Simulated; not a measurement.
# FH₃O₂SSi: one molecule under many settings, part 2 of 2

Gaussian basis; the settings change from run to run. The steps go on from the part before.

### 7 BLYP/def2-TZVP

Options: the search for lower states set to full.

in.yaml

```yaml
crystal:
  periodic: [false, false, false]
  atoms:
    - {symbol: O, position_ang: [0.170461, 1.617513, 0.221427]}
    - {symbol: Si, position_ang: [0.036673, 0.029372, -0.095763]}
    - {symbol: O, position_ang: [1.523667, -0.586193, -0.266918]}
    - {symbol: F, position_ang: [-0.781830, -0.176642, -1.447417]}
    - {symbol: S, position_ang: [-1.003761, -0.950635, 1.454979]}
    - {symbol: H, position_ang: [-0.632742, 2.138324, 0.272006]}
    - {symbol: H, position_ang: [2.128762, -0.142802, -0.864803]}
    - {symbol: H, position_ang: [-1.348930, -1.986037, 0.670689]}
basis:
  gaussian: {orbitals: def2-TZVP}
hamiltonian: {xc: {name: BLYP}}
scf: {lower_state_search: full}
output: {forces: true}
```

Started as:

```console
dft run in.yaml --threads 4 --pin off --events-out ev --progress --plain --max-ram 10444MiB
```

Log, cut to the lines that bear on the results:

```text
Functional definition: BLYP
  name "BLYP"
  cite "Becke, Phys. Rev. A 38, 3098 (1988) doi:10.1103/PhysRevA.38.3098"
  cite "Lee, Yang & Parr, Phys. Rev. B 37, 785 (1988) doi:10.1103/PhysRevB.37.785"
[...]
1103 factors; their error is unknown
[...]
mean field -25581.20077915 eV, -940.0917890731 hartree, gradient 3.5e-5 eV, S^2 0.000000; 0 other end points of the search recorded, 0 dependent functions left out
[...]
reference -25581.20109767 eV, -940.0918007785 hartree; 29, 29 occupied and 156, 156 virtual orbitals, 1103 factors
Total energy: -25581.20109767 eV, -940.0918007785 hartree
Atom 0 at     0.170461     1.617513     0.221427 Å, force     0.529274     0.418004     0.132196 eV/Å
Atom 1 at     0.036673     0.029372    -0.095763 Å, force    -0.091562    -0.112110     0.279501 eV/Å
Atom 2 at     1.523667    -0.586193    -0.266918 Å, force     0.332561    -0.525782     0.287110 eV/Å
Atom 3 at    -0.781830    -0.176642    -1.447417 Å, force    -0.452467    -0.112844    -0.760890 eV/Å
Atom 4 at    -1.003761    -0.950635     1.454979 Å, force    -0.173038    -0.057104     0.514110 eV/Å
Atom 5 at    -0.632742     2.138324     0.272006 Å, force    -0.475672     0.369114     0.036886 eV/Å
Atom 6 at     2.128762    -0.142802    -0.864803 Å, force     0.420855     0.245635    -0.373406 eV/Å
Atom 7 at    -1.348930    -1.986037     0.670689 Å, force    -0.089952    -0.224912    -0.115507 eV/Å
Dipole moment:    -0.037204     0.199350    -0.144995 e Å
```

It took 1.6 s on 4 threads of Arm Neoverse V2, shared host.

Largest force 0.892 eV/Å, dipole 1.20 D.

### 8 r2SCAN/6-31G

This run has charge +1, multiplicity 2, a point charge of -1.00 e beside it, high accuracy.

in.yaml, as its differences from that of step 7:

```diff
@@ -12,5 +12,7 @@
 basis:
-  gaussian: {orbitals: def2-TZVP}
-hamiltonian: {xc: {name: BLYP}}
-scf: {lower_state_search: full}
+  gaussian: {orbitals: 6-31G, point_charges: [{charge: -1.00, position_ang: [4.979, 0.647, -0.735]}]}
+total_charge: 1
+magnetization: {spin_polarized: true, initial_magnetization: 1}
+hamiltonian: {xc: {name: r2SCAN}}
+accuracy: high
 output: {forces: true}
```

The command is unchanged.

Log, cut to the lines that bear on the results:

```text
Functional definition: r2SCAN
  name "r2SCAN"
  cite "Furness, Kaplan, Ning, Perdew & Sun, J. Phys. Chem. Lett. 11, 8208 (2020) doi:10.1021/acs.jpclett.0c02405"
  cite "Furness, Kaplan, Ning, Perdew & Sun, J. Phys. Chem. Lett. 11, 9248 (2020) doi:10.1021/acs.jpclett.0c03077"
  parent r2scan
[...]
1356 factors; integrals over basis functions are off by at most 4.6e-9 eV
[...]
mean field -25559.42100208 eV, -939.2913970286 hartree, gradient 1.4e-8 eV, S^2 0.753011; 6 other end points of the search recorded, 0 dependent functions left out
[...]
reference -25559.42100446 eV, -939.2913971161 hartree; 29, 28 occupied and 30, 31 virtual orbitals, 1356 factors
Total energy: -25559.42100446 eV, -939.2913971161 hartree
Atom 0 at     0.170461     1.617513     0.221427 Å, force    -0.294657     1.335483     0.654955 eV/Å
Atom 1 at     0.036673     0.029372    -0.095763 Å, force     1.502468     0.955678     0.147635 eV/Å
Atom 2 at     1.523667    -0.586193    -0.266918 Å, force     0.557592    -1.566574    -0.013036 eV/Å
Atom 3 at    -0.781830    -0.176642    -1.447417 Å, force    -1.958358    -0.752557    -2.380826 eV/Å
Atom 4 at    -1.003761    -0.950635     1.454979 Å, force    -0.785371    -0.586459     2.150679 eV/Å
Atom 5 at    -0.632742     2.138324     0.272006 Å, force    -0.347835     1.416484     0.108363 eV/Å
Atom 6 at     2.128762    -0.142802    -0.864803 Å, force     2.586406     0.401837    -0.324218 eV/Å
Atom 7 at    -1.348930    -1.986037     0.670689 Å, force    -0.452882    -1.039736    -0.310007 eV/Å
Dipole moment:    -0.004218    -0.080889     0.119842 e Å
```

Wall time 12 s (4 threads of Arm Neoverse V2, shared host).

Largest force 3.173 eV/Å, ⟨S²⟩ 0.753.

### 9 PBEsol/def2-mTZVP

This run has charge +1, multiplicity 2, coordinates scaled by 1.25, density fitting with def2-universal-jkfit.

in.yaml

```yaml
crystal:
  periodic: [false, false, false]
  atoms:
    - {symbol: O, position_ang: [0.213076, 2.021892, 0.276784]}
    - {symbol: Si, position_ang: [0.045841, 0.036715, -0.119703]}
    - {symbol: O, position_ang: [1.904583, -0.732741, -0.333647]}
    - {symbol: F, position_ang: [-0.977288, -0.220803, -1.809271]}
    - {symbol: S, position_ang: [-1.254701, -1.188294, 1.818724]}
    - {symbol: H, position_ang: [-0.790927, 2.672905, 0.340007]}
    - {symbol: H, position_ang: [2.660953, -0.178503, -1.081004]}
    - {symbol: H, position_ang: [-1.686162, -2.482546, 0.838361]}
basis:
  gaussian: {orbitals: def2-mTZVP, fitting: {mean_field: def2-universal-jkfit}}
total_charge: 1
magnetization: {spin_polarized: true, initial_magnetization: 1}
hamiltonian: {xc: {name: PBEsol}}
output: {forces: true}
```

Launched as before.

Log, cut to the lines that bear on the results:

```text
Functional definition: PBEsol
  name "PBEsol"
  cite "Perdew et al., Phys. Rev. Lett. 100, 136406 (2008) doi:10.1103/PhysRevLett.100.136406"
  cite "Perdew, Burke & Ernzerhof, Phys. Rev. Lett. 77, 3865 (1996) doi:10.1103/PhysRevLett.77.3865"
  parent pbesol
[...]
541 factors; integrals over basis functions are off by at most 1.6e0 eV
[...]
mean field -25495.46767010 eV, -936.9411554274 hartree, gradient 1.7e-5 eV, S^2 0.754926; 6 other end points of the search recorded, 0 dependent functions left out
[...]
reference -25495.46770944 eV, -936.9411568732 hartree; 29, 28 occupied and 91, 92 virtual orbitals, 541 factors
Total energy: -25495.46770944 eV, -936.9411568732 hartree
Atom 0 at     0.213076     2.021892     0.276784 Å, force    -3.795532    -1.451246    -0.367637 eV/Å
Atom 1 at     0.045841     0.036715    -0.119703 Å, force     0.898104     1.664245    -2.918573 eV/Å
Atom 2 at     1.904583    -0.732741    -0.333647 Å, force    -1.014889     3.065904    -1.965302 eV/Å
Atom 3 at    -0.977288    -0.220803    -1.809271 Å, force     2.435661     0.497388     4.365709 eV/Å
Atom 4 at    -1.254701    -1.188294     1.818724 Å, force     0.326490    -1.621380    -3.513252 eV/Å
Atom 5 at    -0.790927     2.672905     0.340007 Å, force     3.722838    -3.017358    -0.399257 eV/Å
Atom 6 at     2.660953    -0.178503    -1.081004 Å, force    -3.405217    -1.706504     2.898713 eV/Å
Atom 7 at    -1.686162    -2.482546     0.838361 Å, force     0.832546     2.568952     1.899600 eV/Å
Dipole moment:    -0.149826    -0.109947     0.510201 e Å
```

It took 7 s on 4 threads of Arm Neoverse V2, shared host.

Largest force 5.024 eV/Å, ⟨S²⟩ 0.755.

### 10 r2SCAN0/cc-pVTZ

Set apart from the defaults: charge -1, multiplicity 2, coordinates scaled by 1.25, density fitting with cc-pVTZ-jkfit, D4 dispersion, the search for lower states set to light.

in.yaml, as its differences from that of step 9:

```diff
@@ -12,6 +12,6 @@
 basis:
-  gaussian: {orbitals: def2-mTZVP, fitting: {mean_field: def2-universal-jkfit}}
-total_charge: 1
+  gaussian: {orbitals: cc-pVTZ, fitting: {mean_field: cc-pVTZ-jkfit}}
+total_charge: -1
 magnetization: {spin_polarized: true, initial_magnetization: 1}
-hamiltonian: {xc: {name: PBEsol}}
-output: {forces: true}
+hamiltonian: {xc: {name: r2SCAN0}, dispersion: d4}
+scf: {lower_state_search: light}
```

Same command.

Log, cut to the lines that bear on the results:

```text
Functional definition: r2SCAN0
  name "r2SCAN0"
  cite "Bursch, Neugebauer, Ehlert & Grimme, J. Chem. Phys. 156, 134105 (2022) doi:10.1063/5.0086040"
  cite "Furness, Kaplan, Ning, Perdew & Sun, J. Phys. Chem. Lett. 11, 8208 (2020) doi:10.1021/acs.jpclett.0c02405"
  cite "Furness, Kaplan, Ning, Perdew & Sun, J. Phys. Chem. Lett. 11, 9248 (2020) doi:10.1021/acs.jpclett.0c03077"
  parent r2scan
[...]
569 factors; integrals over basis functions are off by at most 8.4e-1 eV
[...]
mean field -25569.61126284 eV, -939.6658822044 hartree, gradient 7.7e-5 eV, S^2 0.762446; 0 other end points of the search recorded, 0 dependent functions left out
reference -25569.61127380 eV, -939.6658826070 hartree; 30, 29 occupied and 170, 171 virtual orbitals, 569 factors
Total energy: -25569.66833049 eV, -939.6679794019 hartree
```

Run time: 5.5 s. Hardware: 4 threads of Arm Neoverse V2, shared host.

⟨S²⟩ 0.762.

### 11 The runs in one table

| level | charge | multiplicity | geometry | functions | energy (eV) | time |
| --- | --- | --- | --- | --- | --- | --- |
| r2SCAN50/aug-cc-pVTZ | 0 | 1 | relaxed | 307 | -25575.620 | 21 s |
| rPW86-PBE/cc-pVTZ-DK | 0 | 1 | relaxed | 200 | -25663.262 | 2.6 s |
| r2SCAN/STO-3G | 0 | 1 | shaken, point charge | 36 | -25258.879 | 1.6 s |
| B97/aug-cc-pVTZ | 0 | 1 | shaken | 307 | -25576.777 | 8.5 s |
| revPBE0/pcseg-2 | 0 | 1 | relaxed | 200 | -25575.624 | 12 s |
| BLYP/def2-TZVP | 0 | 1 | relaxed | 185 | -25581.201 | 1.6 s |
| r2SCAN/6-31G | 1 | 2 | relaxed, point charge | 59 | -25559.421 | 12 s |
| PBEsol/def2-mTZVP | 1 | 2 | scaled | 120 | -25495.468 | 7 s |
| r2SCAN0/cc-pVTZ | -1 | 2 | scaled | 200 | -25569.668 | 5.5 s |

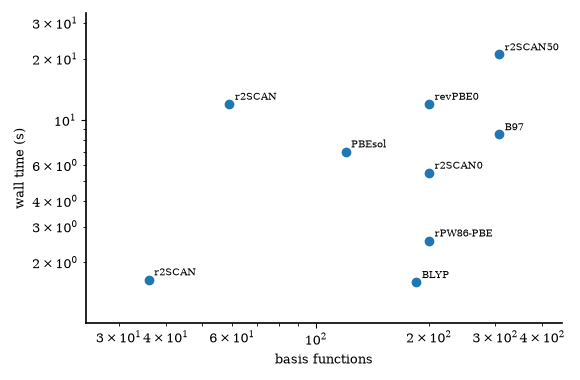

Wall time against the number of basis functions (shared host).

### 12 Outcome

This closing draws on all 2 parts.

| quantity | value |
| --- | --- |
| runs | 9 |
| quickest | BLYP/def2-TZVP, 1.6 s |
| slowest | r2SCAN50/aug-cc-pVTZ, 21 s |
| spread of total energies, same state and geometry | 87.6 eV |
| dipole, same state and geometry | 1.20 to 1.23 D |

**Reading.** r2SCAN50/aug-cc-pVTZ took 13 times as long as BLYP/def2-TZVP. The jobs differ in tasks and options as well as level. The totals spread over 88 eV; they can't be compared across methods or bases. Some of these runs are scalar-relativistic and others not, which shifts the totals of all-electron atoms past neon by several eV an atom and more; core potentials, where a basis has them, take the core out of the total altogether. At the PBE0-D4/def2-TZVP geometry and in the same state, the sound runs without point charges leave forces up to 0.89 eV/Å (BLYP/def2-TZVP), against 3.8 eV/Å where the atoms were moved.
